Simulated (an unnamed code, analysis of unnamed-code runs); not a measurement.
# LiF (Fm-3m):V_F-V_F (F2 centre), thermodynamic levels from a 64-atom cell

Aim: at which Fermi levels does V_F-V_F (F2 centre) in LiF (Fm-3m) change its charge? The model is a cell of 64 host atoms with 2 F taken out.

Main program and level: unnamed code; place-levels on r2SCAN runs: charge-transition levels and formation energies with image-charge correction and potential alignment at the atomic sites.

### 1. The starting structure

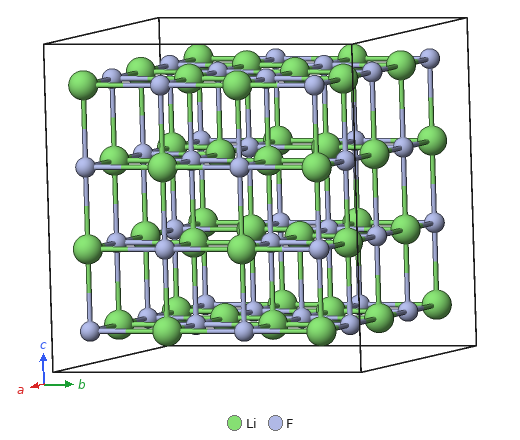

The cell as given, slightly off an axis (lithium green, fluorine light blue). Some periodic images of atoms are drawn too.

The cell holds 62 atoms: 32 Li and 30 F. Cell: a = 7.979 Å, b = 7.979 Å, c = 7.979 Å, α = 90.0°, β = 90.0°, γ = 90.0°. It derives from LiF (space group Fm-3m). Nearest the centre at fractional (0.250, 0.375, 0.375): Li11 at 1.41 Å, Li18 at 1.41 Å, Li32 at 2.44 Å, Li2 at 2.44 Å, F20 at 2.44 Å, Li24 at 2.44 Å, F13 at 2.44 Å, F44 at 2.44 Å.

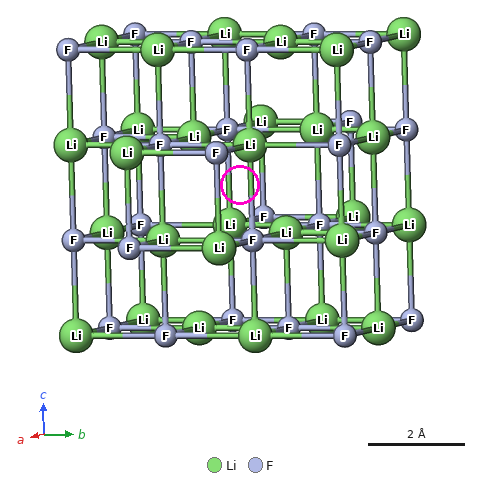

The atoms within 5 Å of the centre. A ring marks the centre wherever it is empty.

As a file:

```xyz
62
Lattice="7.9793 0.0000 0.0000 0.0000 7.9793 0.0000 0.0000 0.0000 7.9793" Properties=species:S:1:pos:R:3 pbc="T T T"
Li    0.0000    0.0000    0.0000
Li    0.0000    1.9948    1.9948
Li    1.9948    0.0000    1.9948
Li    1.9948    1.9948    0.0000
F     0.0000    0.0000    1.9948
F     0.0000    1.9948    0.0000
F     1.9948    0.0000    0.0000
Li    0.0000    0.0000    3.9896
Li    0.0000    1.9948    5.9845
Li    1.9948    0.0000    5.9845
Li    1.9948    1.9948    3.9896
F     0.0000    0.0000    5.9845
F     0.0000    1.9948    3.9896
F     1.9948    0.0000    3.9896
F     1.9948    1.9948    5.9845
Li    0.0000    3.9896    0.0000
Li    0.0000    5.9845    1.9948
Li    1.9948    3.9896    1.9948
Li    1.9948    5.9845    0.0000
F     0.0000    3.9896    1.9948
F     0.0000    5.9845    0.0000
F     1.9948    3.9896    0.0000
F     1.9948    5.9845    1.9948
Li    0.0000    3.9896    3.9896
Li    0.0000    5.9845    5.9845
Li    1.9948    3.9896    5.9845
Li    1.9948    5.9845    3.9896
F     0.0000    3.9896    5.9845
F     0.0000    5.9845    3.9896
F     1.9948    5.9845    5.9845
Li    3.9896    0.0000    0.0000
Li    3.9896    1.9948    1.9948
Li    5.9845    0.0000    1.9948
Li    5.9845    1.9948    0.0000
F     3.9896    0.0000    1.9948
F     3.9896    1.9948    0.0000
F     5.9845    0.0000    0.0000
F     5.9845    1.9948    1.9948
Li    3.9896    0.0000    3.9896
Li    3.9896    1.9948    5.9845
Li    5.9845    0.0000    5.9845
Li    5.9845    1.9948    3.9896
F     3.9896    0.0000    5.9845
F     3.9896    1.9948    3.9896
F     5.9845    0.0000    3.9896
F     5.9845    1.9948    5.9845
Li    3.9896    3.9896    0.0000
Li    3.9896    5.9845    1.9948
Li    5.9845    3.9896    1.9948
Li    5.9845    5.9845    0.0000
F     3.9896    3.9896    1.9948
F     3.9896    5.9845    0.0000
F     5.9845    3.9896    0.0000
F     5.9845    5.9845    1.9948
Li    3.9896    3.9896    3.9896
Li    3.9896    5.9845    5.9845
Li    5.9845    3.9896    5.9845
Li    5.9845    5.9845    3.9896
F     3.9896    3.9896    5.9845
F     3.9896    5.9845    3.9896
F     5.9845    3.9896    3.9896
F     5.9845    5.9845    5.9845
```

The host's dielectric constants go in as inputs: 2.09 for the electrons alone, 9.00 with the ions, computed on the host (DFPT, PBEsol, on the r2SCAN cell), and a cell off the functional's own equilibrium shifts the ionic part.

The cell's shortest repeat is 8.0 Å.

### 2. The runs of each charge state

A transition level is the Fermi level at which two charge states cost the same, so each charge needs its own total energy, at its own relaxed structure.

Each atom starts 0.05 Å or so off its site in a random direction: a symmetric start keeps its symmetry, and would miss off-centre moves and Jahn–Teller distortions. Forces are taken at the zone centre alone. The cell holds 1 electron fewer than the neutral one, with a uniform background that keeps it neutral on the whole. The electron count is odd, so at least one spin is unpaired; this run locks the moment at 1 μB.

The sampling was tested on the host first: at the k-points planned (1x1x1 Gamma-centred) its energy lies 0.003 eV an atom from the dense-mesh value, under the bound of 0.02 eV set for this test; that bounds the host's error, not the defect's.

One state's input; the others differ in charge, spin, start and seed, and in occupations where the table says so.

File qp1_M1.relax_smeared/input.yaml:

```yaml
crystal:
  lattice:
    - [3.98963446, 0.0, 0.0]
    - [0.0, 3.98963446, 0.0]
    - [0.0, 0.0, 3.98963446]
  atoms:
    - { symbol: Li, position: [0.0, 0.0, 0.0] }
    - { symbol: Li, position: [0.0, 0.5, 0.5] }
    - { symbol: Li, position: [0.5, 0.0, 0.5] }
    - { symbol: Li, position: [0.5, 0.5, 0.0] }
    - { symbol: F, position: [0.0, 0.0, 0.5] }
    - { symbol: F, position: [0.0, 0.5, 0.0] }
    - { symbol: F, position: [0.5, 0.0, 0.0] }
    - { symbol: F, position: [0.5, 0.5, 0.5] }
  supercell: [2, 2, 2]
  defects: [{ vacancy: 30 }, { vacancy: 7 }]
total_charge: 1
basis:
  ecutwfc: 500
  xc_grid: 2
hamiltonian:
  xc: r2scan
kpoints:
  mp_grid: { grid: [1, 1, 1] }
magnetization:
  spin_polarized: true
  initial_magnetization: 1
  spin_locking: { lock_magnetization: hard }
scf:
  occupations: { method: fermi_dirac, width: 0.01 }
  max_iter: 100
output:
  forces: true
  charged_corrections:
    epsilon: 2.09
    static_epsilon: 9.0
    defect_position: [0.25, 0.375, 0.375]
relax:
  f_tol: 0.01
  max_steps: 80
  random_displacement: { amplitude: 0.05, seed: 4208 }
checkpoint:
  write: "../qp1_M1.relax_smeared.run"
  compress: false
  write_wavefunctions: true
  write_every: 100000
```

Launch:

```bash
$ dft run input.yaml --threads 4 --pin off --max-ram 14131MiB --backend cpu --events-out ev --progress --plain --runs-dir out
```

The run of this state that the levels use, under r2SCAN:

File qp1_M1.point/input.yaml:

```yaml
crystal:
  checkpoint: "../qp1_M1.relax_smeared.run"
  host: checkpoint
total_charge: 1
basis:
  ecutwfc: 500
  xc_grid: 2
hamiltonian:
  xc: r2scan
kpoints:
  mp_grid: { grid: [1, 1, 1] }
magnetization:
  spin_polarized: true
  initial_magnetization: 1
  spin_locking: { lock_magnetization: hard }
scf:
  occupations: { method: fermi_dirac, width: 0.01 }
  max_iter: 100
output:
  forces: true
  eigenvalues: true
  charged_corrections:
    epsilon: 2.09
    static_epsilon: 9.0
    defect_position: [0.25, 0.375, 0.375]
  eigenstates: { localisation: true }
  populations: true
  efg: {}
  band_densities: [{ bands: [v1, v1] }, { bands: [c1, c1] }]
  write_density: true
  write_potential: true
  volumetric_format: npy
checkpoint:
  read: "../qp1_M1.relax_smeared.run"
  write: "../qp1_M1.point.run"
  compress: false
  write_wavefunctions: false
  write_every: 100000
```

Relaxations under r2SCAN at the zone centre alone; times on 4 threads of Arm Neoverse V1, shared host:

| charge | moment (μB) | occupations | outcome | steps | largest displacement against the far atoms (Å) | time |
| --- | --- | --- | --- | --- | --- | --- |
| 0 | 0 | fermi-dirac | converged | 6 | 0.13 | 43 s |
| 0 | 2 | fermi-dirac | converged | 4 | 0.05 | 72 s |
| +1 | 1 | fermi-dirac | converged | 5 | 0.17 | 1.7 min |
| +2 | 0 | fermi-dirac | converged | 5 | 0.31 | 36 s |

Single points under r2SCAN at the zone centre alone; times on 4 threads of Arm Neoverse V1, shared host:

| charge | moment (μB) | occupations | outcome | time |
| --- | --- | --- | --- | --- |
| 0 | 0 | fermi-dirac | converged | 4.8 s |
| 0 | 2 | fermi-dirac | converged | 24 s |
| +1 | 1 | fermi-dirac | converged | 24 s |
| +2 | 0 | fermi-dirac | converged | 4.8 s |

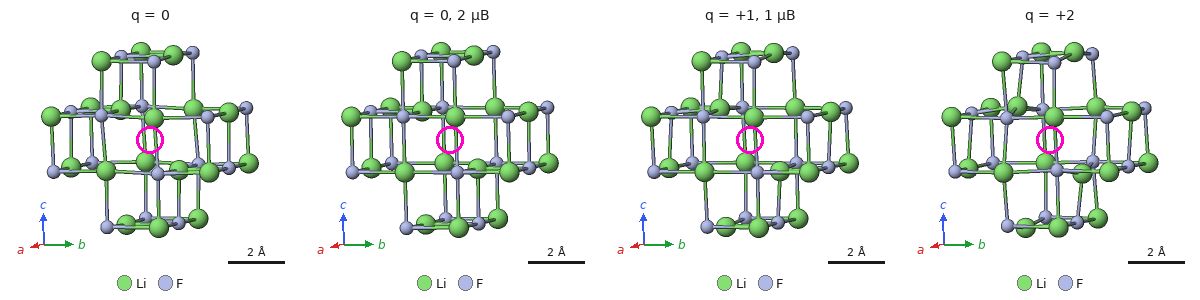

The structures near the centre after relaxation with r2SCAN, by charge. A ring marks the centre wherever it is empty.

Distances (Å) from the ideal centre to the nearest atoms after relaxation with r2SCAN:

| charge | moment (μB) | 1. | 2. | 3. | 4. | 5. | 6. |
| --- | --- | --- | --- | --- | --- | --- | --- |
| 0 | 0 | Li 1.53 | Li 1.54 | Li 2.42 | Li 2.43 | Li 2.43 | Li 2.44 |
| 0 | 2 | Li 1.45 | Li 1.46 | F 2.46 | F 2.46 | F 2.46 | F 2.47 |
| +1 | 1 | Li 1.58 | Li 1.58 | F 2.45 | F 2.45 | F 2.46 | F 2.46 |
| +2 | 0 | Li 1.71 | Li 1.72 | F 2.27 | F 2.27 | F 2.27 | F 2.28 |

### 3. Levels against the band edges, r2SCAN

A charged cell interacts with its images and the background, and its potential has another zero than the host's. place-levels removes the first by a point-charge model, screened by the static dielectric constant since the ions have relaxed around the charge, and the second by comparing potentials at atoms far from the defect.

The host is a run of the defect-free crystal in the same cutoffs, grids and k-points, so that basis and sampling errors cancel in part in the differences. The host is run in a cell of 8 atoms on a matching mesh. Its band edges are searched through the zone by a band path, so the gap is smaller than, or equal to, that on the mesh. Chemical potentials are energies per atom of F (F2 molecule), run with the same functional and cutoff.

File levels.point.yaml:

```yaml
host:
  run: host.point.run
states: [q0.point.run, q0_M2.point.run, qp1_M1.point.run, qp2.point.run]
geometry_from:
  q0.point.run: q0.relax_smeared.run
  q0_M2.point.run: q0_M2.relax_smeared.run
  qp1_M1.point.run: qp1_M1.relax_smeared.run
  qp2.point.run: qp2.relax_smeared.run
chemical_potentials:
  F:
    energy: -806.855705
    dataset: <sha256 of the dataset>
epsilon: 2.09
static_epsilon: 9.0
vertical:
  - { from: qp1_M1.point.run, to: qp1_M1.point_neutral.run }
  - { from: qp2.point.run, to: qp2.point_neutral.run }
```

Launch:

```bash
$ dft place-levels levels.point.yaml -- --threads 4 --pin off --max-ram 14131MiB
```

Numbers of over 12 decimals in the logs are rounded to 6 here.

What it wrote:

```text
[... repeated set-up lines and file paths are left out, and long positions are rounded to six places ...]
(+2/+1) 5.724 eV above the valence edge, 4.602 eV under the conduction edge
(+1/0) 6.841 eV above the valence edge, 3.485 eV under the conduction edge
formation energy of charge +2: +2.297 eV with the Fermi level at the valence edge
formation energy of charge +1: +8.021 eV with the Fermi level at the valence edge
formation energy of charge 0: +14.863 eV with the Fermi level at the valence edge
vertical +1 to 0: no energy, since no alignment is typed
  the change from vertical[0].from (qp1_M1.point.run) to vertical[0].to (qp1_M1.point_neutral.run): by its potential at epsilon 2.09 it stands at 0.249 0.375 0.375, with an rms radius of about 2.0 Å (0.9 1.3 1.3 Å across the planes of the cell's vectors); [...]
vertical +2 to 0: no energy, since no alignment is typed
  the change from vertical[1].from (qp2.point.run) to vertical[1].to (qp2.point_neutral.run): by its potential at epsilon 2.09 it stands at 0.250 0.375 0.375, with an rms radius of about 2.2 Å (1.0 1.4 1.4 Å across the planes of the cell's vectors); [...]
  edges by r2scan, gap 10.327 eV; the host is sampled to repeats of 7.98 Å
  the defect's cells are sampled to repeats of 7.98 Å, like sampling
  charge +2: -30971.6244 eV with its correction of +0.438 eV, at epsilon 9, aligned at sites: -0.3501 eV, mean over 28 atomic sites at or beyond 3.99 Å from the defect at [0.2500, 0.3750, 0.3750], with +0.000000 for the charge's moments and without +0.000000; [...]
  charge +1: -30965.2920 eV with its correction of -0.049 eV, at epsilon 9, aligned at sites: -0.3331 eV, mean over 28 atomic sites at or beyond 3.99 Å from the defect at [0.2500, 0.3750, 0.3750], with +0.000000 for the charge's moments and without +0.000000; [...]
  charge 0: +0.000 eV for its dipole among its images, +0.000 omitted
  charge 0: states[1] (q0_M2.point.run) stands 0.050 eV higher, with a moment of 2.00 μB against 0.00
  of states[3] (qp2.point.run): it parts from the run that its charge is read beside by 2 carriers, of which the mean alone is read, by its potential at epsilon 2.09, taken for that of held ions (one typed too small widens it): that is narrow, but one of them [...]
  of states[2] (qp1_M1.point.run): its only k-point is the zone centre, where a defect's energies can be off by tenths of an eV or more: see "From the zone centre to a mesh" in the quickstart; stability_check_not_made
  of states[0] (q0.point.run): its only k-point is the zone centre, where a defect's energies can be off by tenths of an eV or more: see "From the zone centre to a mesh" in the quickstart; [...]
  of states[1] (q0_M2.point.run): its only k-point is the zone centre, where a defect's energies can be off by tenths of an eV or more: see "From the zone centre to a mesh" in the quickstart; stability_check_not_made
  of vertical[0].from (qp1_M1.point.run): its only k-point is the zone centre, where a defect's energies can be off by tenths of an eV or more: see "From the zone centre to a mesh" in the quickstart; stability_check_not_made
  of vertical[0].to (qp1_M1.point_neutral.run): its only k-point is the zone centre, where a defect's energies can be off by tenths of an eV or more: see "From the zone centre to a mesh" in the quickstart
  of vertical[1].from (qp2.point.run): its only k-point is the zone centre, where a defect's energies can be off by tenths of an eV or more: see "From the zone centre to a mesh" in the quickstart; [...]
  of vertical[1].to (qp2.point_neutral.run): its only k-point is the zone centre, where a defect's energies can be off by tenths of an eV or more: see "From the zone centre to a mesh" in the quickstart
```

Elapsed: 0.45 s, on 4 threads of Arm Neoverse V1, shared host.

Levels between the charges placed, in eV above the valence top:

|  | gap (eV) | (+2/+1) | (+1/0) |
| --- | --- | --- | --- |
| r2SCAN | 10.33 | 5.72 | 6.84 |

Corrections by state:

| charge | moment (μB) | image terms and alignment (eV) | band filling (eV) | ε used | over the lowest of its charge, as the program ranks them, band filling apart (eV) |
| --- | --- | --- | --- | --- | --- |
| +2 | 0.0 | 0.438 | - | 9.00 | 0.000 |
| +1 | 1.0 | -0.049 | - | 9.00 | 0.000 |
| 0 | 0.0 | 0.000 | - | - | 0.000 |
| 0 | 2.0 | 0.000 | - | - | 0.050 |

The charged structures listed were also run neutral, and place-levels reads from each pair, by the potential or the spins, how wide the charge is by which they differ; that can be the carrier of either run.

| charge | rms radius (Å) | spread where it is widest against the cell (Å) | wide from (Å) | reading |
| --- | --- | --- | --- | --- |
| +2 | 2.2 | 1.38 | 1.38 | narrow |
| +1 | 2.0 | 1.28 | 1.38 | narrow |

The neutral runs of these pairs need not share the spin of the lowest neutral state, and very wide values only mean spread over the cell.

From the program's caveats on the states, each cut to its opening words:

- charge +2: it parts from the run that its charge is read beside by 2 carriers, of which the mean alone is read, by its potential at epsilon 2.09, taken for that of held [...]
- charge +2, +1 (1 μB), 0, 0 (2 μB): its only k-point is the zone centre, where a defect's energies can be off by tenths of an eV or more
- charge +1 (1 μB), 0 (2 μB): flagged: stability check not made
- charge 0: its displacements don't fall off away from the defect: farther atoms stand 0.027 Å off the host's places

The host's formation energy from the elements is -3.172 eV per atom; it sets how far the chemical potentials can move.

Limit set by the element alone; other compounds of these elements are not counted. Chemical potentials from the elements' reference states: F 0.00 eV, Li -6.34 eV. Formation energy by charge state (F-rich; gap 10.33 eV):

| charge | at valence top (eV) | at conduction bottom (eV) | correction included (eV) |
| --- | --- | --- | --- |
| +2 | 2.30 | 22.95 | 0.44 |
| +1 | 8.02 | 18.35 | -0.05 |
| 0 | 14.86 | 14.86 | 0.00 |

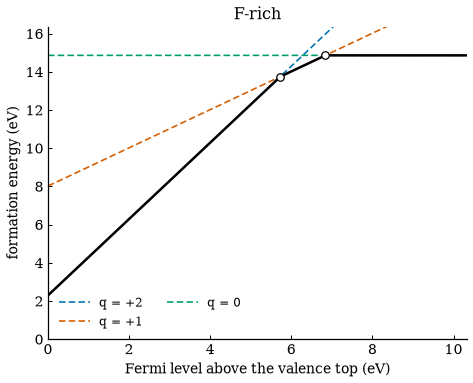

Formation energy against Fermi level; the thick line follows the lowest charge state and circles mark the transition levels.

Limit set by the element alone; other compounds of these elements are not counted. Chemical potentials from the elements' reference states: Li 0.00 eV, F -6.34 eV. Formation energies (Li-rich), with the Fermi level at the valence top and at the conduction bottom (gap 10.33 eV):

| charge | at valence top (eV) | at conduction bottom (eV) | correction included (eV) |
| --- | --- | --- | --- |
| +2 | -10.39 | 10.26 | 0.44 |
| +1 | -4.67 | 5.66 | -0.05 |
| 0 | 2.18 | 2.18 | 0.00 |

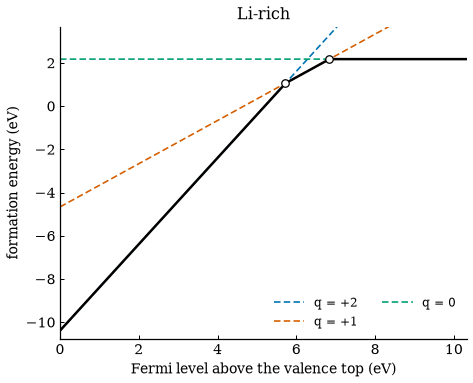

Formation energy against Fermi level; the thick line follows the lowest charge state and circles mark the transition levels.

### 4. Another choice

The levels are placed again with one choice changed, to see how much they rest on it.

levels.try0.yaml is levels.point.yaml with these lines changed:

```diff
-epsilon: 2.09
-static_epsilon: 9.0
+epsilon: 500.0
+static_epsilon: 500.0
```

Launch:

```bash
$ dft place-levels levels.try0.yaml -- --threads 4 --pin off --max-ram 14131MiB
```

What it wrote:

```text
(+2/+1) 6.253 eV above the valence edge, 4.074 eV under the conduction edge
(+1/0) 7.017 eV above the valence edge, 3.309 eV under the conduction edge
formation energy of charge +2: +1.593 eV with the Fermi level at the valence edge
formation energy of charge +1: +7.845 eV with the Fermi level at the valence edge
formation energy of charge 0: +14.863 eV with the Fermi level at the valence edge
vertical +1 to 0: no energy, since no alignment is typed
vertical +2 to 0: no energy, since no alignment is typed
  edges by r2scan, gap 10.327 eV; the host is sampled to repeats of 7.98 Å
[... the lines on each state left out ...]
```

It took 0.6 s on 4 threads of Arm Neoverse V1, shared host.

The change: a very large dielectric constant, which removes the point-charge term and changes the alignment.

Levels in eV above the valence top; the changed ones are not the defect's:

|  | gap (eV) | (+2/+1) | (+1/0) |
| --- | --- | --- | --- |
| changed | 10.33 | 6.25 | 7.02 |
| as set up | 10.33 | 5.72 | 6.84 |

The largest shift is 0.53 eV.

### 5. Outcome

- gap of the host: 10.33 eV (r2SCAN)
- level (plus 2/plus 1): 5.72 eV above the valence top
- level (plus 1/0): 6.84 eV above the valence top
- lowest of the charges placed, just above the valence top (0.02 eV): +2
- lowest of the charges placed, just below the conduction bottom (0.02 eV): 0
- lowest formation energy at mid-gap of the charges run, F-rich: 12.62 eV
- lowest formation energy at mid-gap of the charges run, Li-rich: -0.06 eV

Of the charges placed (0, +1 and +2), the lowest changes at 5.72 eV (+2/+1) and 6.84 eV (+1/0) above the valence top, in a gap of 10.33 eV. Charges above +2 and below 0 were not placed, so these runs say nothing of levels that involve them. States placed: +2 at 0 μB; +1 at 1 μB; 0 at 0 μB and 2 μB. Other spin states or structures, where not listed, weren't placed. What this leaves open: sampling at the zone centre alone can move energies of charged and open-shell states by tenths of an eV or more in cells of this size; the images are only 8.0 Å apart; r2SCAN makes the gap too small and tends to spread out bound carriers; where a gas molecule sets a chemical potential or the host's formation energy, its binding is uncorrected.

[Logs are printed without paths, hosts, clocks, repeated set-up lines and the standing remarks that a program may print on its own settings, such as how far it seeks lower states.]

[Hosts, paths, dates, database ids (printed as entryN), source tags and the programs' standing remarks are cut or masked in the printed files.]

[Where a table of states has a column of steps, it counts the stored structures, which are thinned; the runs took as many ionic steps or more.]

[A defect's name tells the site on which it was built; relaxed atoms can leave that site.]

[For some hosts the program warned that the k-mesh of the response run may be too coarse for force constants and the static dielectric constant; such warnings are not shown here.]
